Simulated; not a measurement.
CaGaSiH. A set of calculations on one system.

Space group P3m1.

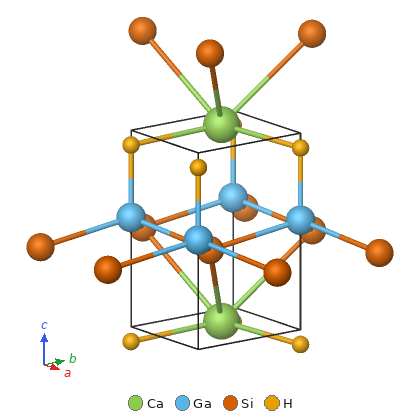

The conventional cell.

Input file:

```
crystal:
  lattice:
    - [4.0911, 0.0, 0.0]
    - [-2.04555, 3.5429965294, 0.0]
    - [0.0, 0.0, 4.7628]
  atoms:
    - { symbol: Ca, position: [0.3333333333, 0.6666666667, 0.0] }
    - { symbol: Ga, position: [0.0, 0.0, 0.5568] }
    - { symbol: Si, position: [0.6666666667, 0.3333333333, 0.4337] }
    - { symbol: H, position: [0.0, 0.0, 0.925] }
basis:
  ecutwfc: 420
  fft_grid_basis: typed
kpoints:
  mp_grid: { grid: [9, 9, 8] }
hamiltonian:
  xc: pbe
  pseudopotentials: { kind: paw }
scf:
  occupations: { method: gaussian, width: 0.05 }
output:
  forces: true
  stress: true
  eigenvalues: true
  bader: true
  write_density: true
  volumetric_format: npy
  elf: true
```

Command:

```sh
dft run input.yaml --threads 1 --pin off --max-ram 2560MiB --backend cpu --events-out ev --progress --plain --runs-dir out
```

The picture shows the conventional cell (a = 4.09 Å, b = 4.09 Å, c = 4.76 Å, α = 90.00°, β = 90.00°, γ = 120.00°).

These are results of DFT PBE, scalar-relativistic, plane waves, PAW, not measurements.

Core electrons are frozen (PAW), so the maps are meaningful between the atoms, not at the nuclei.

### 1. Bonding charge

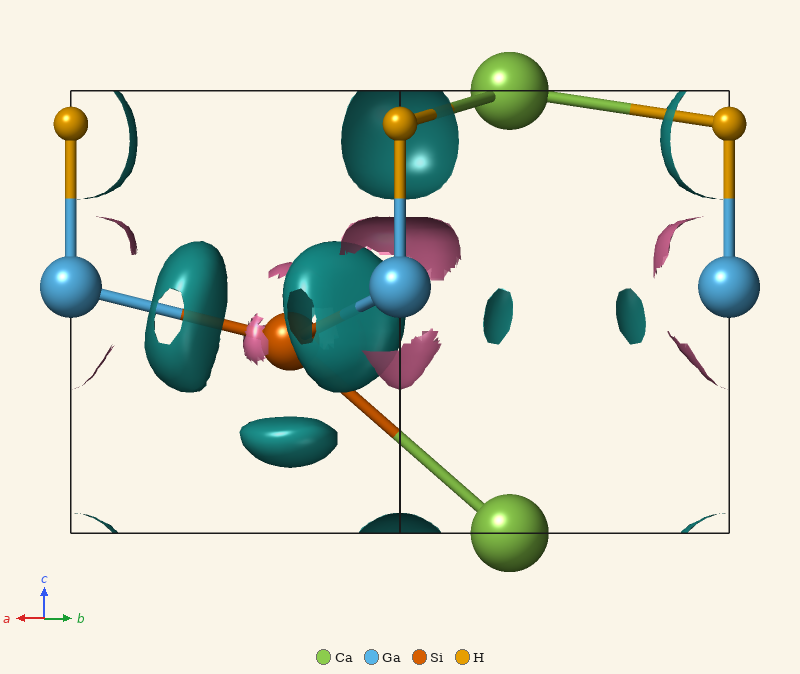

Deformation density (self-consistent density less superposed neutral spherical atoms): teal surfaces at +0.04 and pink ones at −0.04 e/Å³, in the conventional cell seen along [110] (the regions close to the nuclei are left out). Cores are masked to 1.0 Å (Ca), 0.8 Å (Ga), 0.8 Å (Si) and 0.4 Å (H).

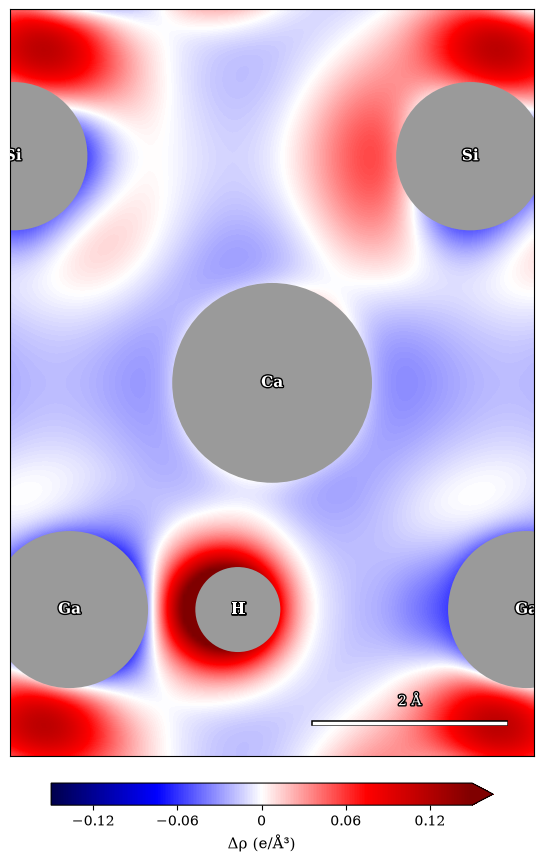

The same field as a map on the (110) plane of the conventional cell, with grey discs over the atomic cores.

Describe the bonding charge.

Ga–H (1.75 Å): Δρ is +0.010 e/Å³ at the midpoint (close to a masked core, so read it with care).
- Ca–H (2.39 Å): Δρ is −0.007 e/Å³ at the midpoint (close to a masked core, so read it with care).
- Ga–Si (2.43 Å): Δρ is +0.11 e/Å³ at the midpoint, where it peaks: a build-up of bond charge.
- Ca–Si (3.14 Å): Δρ is +0.007 e/Å³ at the midpoint, so little or no bond charge builds up halfway.
- Over the whole cell, outside the masked cores, the largest gain lies at the edge of the masked core of H, and the largest loss lies at the edge of the masked core of Ga.
- The rearranged charge, half the integral of |Δρ|, is about 0.19 e an atom.
- Bader charges: Ca +1.39, Ga +0.09, Si −0.89 and H −0.58 e.

### 2. States by energy

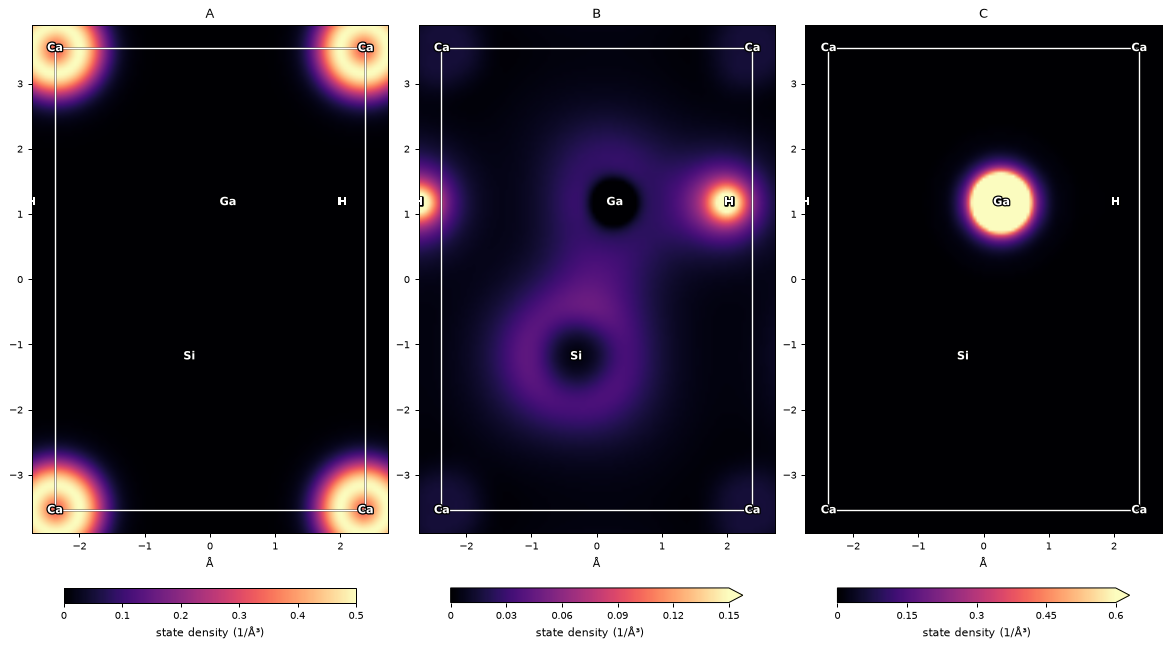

CaGaSiH: densities of the states in three energy windows, on the (110) plane of the conventional cell.

The windows, about the valence-band maximum, are −22.49 to −22.29 eV, −15.12 to −14.94 eV and −10.7 to 0.0 eV. Which panel shows which?

Panel A: −22.49 to −22.29 eV, a separate group of bands (semicore or deep states), mainly Ca 3p (over 95 %).
Panel B: −10.7 to 0.0 eV, the whole upper valence band, mainly Si 3p (35 %), Ga 4p (25 %) and H 1s (15 %).
Panel C: −15.12 to −14.94 eV, a separate group of bands (semicore or deep states), mainly Ga 3d (over 95 %).
The characters are Löwdin shares on a minimal set of atomic orbitals.

### 3. Taking out a sublattice

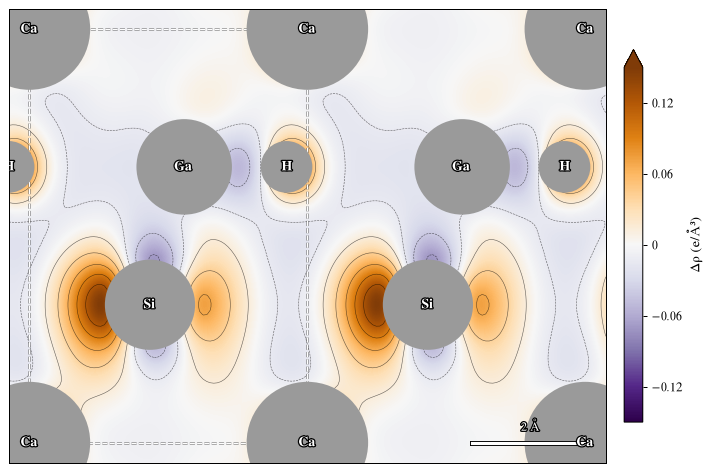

Density of the crystal less the densities of its Ca sublattice and of the rest (Ga, Si and H), each computed alone with the atoms in place (the rest with spin, the Ca sublattice without): a map on the (110) plane of the conventional cell, with grey discs over the atomic cores. Cores are masked to 1.0 Å (Ca), 0.8 Å (Ga), 0.8 Å (Si) and 0.4 Å (H).

What does the difference density show?

Over the whole cell, outside the masked cores, the largest gain lies at the edge of the masked core of Si, and the largest loss lies at the edge of the masked core of Si.
- About 0.5 e is rearranged for each Ca atom.
- By Bader's partition Ca carries +1.39 e, so it gives electrons to the rest.

What is E(crystal) − E(Ca sublattice) − E(rest) for each Ca atom?

E(crystal) − E(Ca sublattice) − E(rest) is −4.2 eV for each Ca atom (negative: bound). The references are the frozen sublattices, not the elements, so this isn't a formation energy. A moment in a sublattice run without spin would make it less negative.

### 4. Change of volume

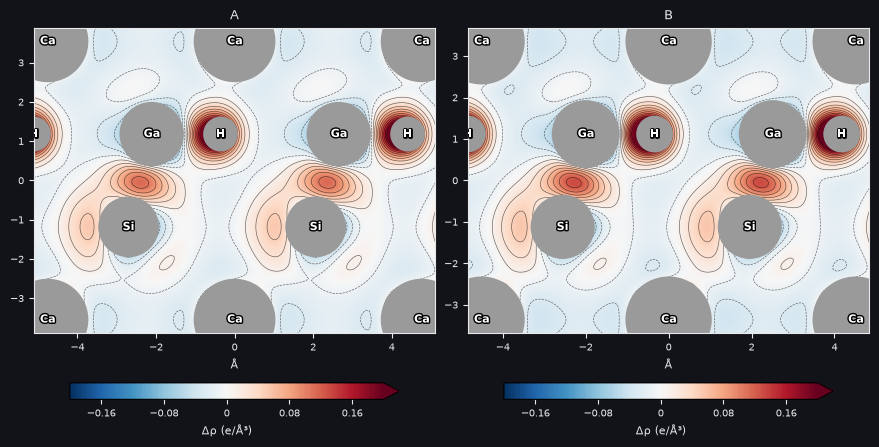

CaGaSiH: deformation density on the (110) plane of the conventional cell at two volumes, with the same fractional coordinates and one colour scale. Grey discs cover the cores.

How do the two volumes compare, and how does the bonding charge respond?

A is the larger cell: B has 85 % of the volume of A. From A to B, Ga–Si goes from 2.43 to 2.31 Å, and Δρ at its midpoint from +0.11 to +0.13 e/Å³. The pressure is 0 GPa in A and 14 GPa in B. Bader charges in A: Ca +1.39, Ga +0.09, Si −0.89 and H −0.58 e; in B: Ca +1.32, Ga −0.01, Si −0.76 and H −0.55 e. The rearranged charge is 0.19 e an atom in A and 0.18 e in B. The scaled cell isn't relaxed: forces reach 0.5 eV/Å.

### 5. Moving an atom

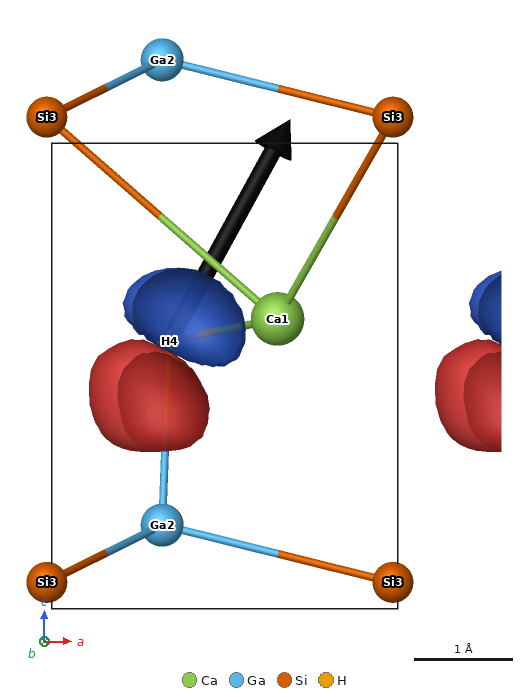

H4 was moved by 0.15 Å roughly along [1 1 2] in the axes of the cell drawn (arrow, not to scale). Change of the density less the rigid motion of the neutral atom's own density: blue surfaces at +0.015 and red ones at −0.015 e/Å³, in the cell of the calculation (origin moved) seen along the b axis.

How do the electrons respond beyond following the atom?

About 0.08 e is rearranged in the cell. Outside the cores the largest gain lies at the edge of the masked core of H, and the largest loss lies there too, on other sides.

How much does the computed force on the atom change?

The force on it changes by 0.48 eV/Å along the move, against it: a stiffness of about 3.2 eV/Å² for this sublattice shift.

### 6. Putting it together

The two pressures give a mean stiffness −ΔP/Δln V of about 87 GPa over this range, with the atoms held at their fractional positions.

Run times: 80 s (base cell), 20 s (state densities), 120 s (the rest), 6.8 s (sublattice Ca), 85 s (scaled cell) and 2 min (moved atom), on 1 thread of Arm Neoverse N1, on a shared host.
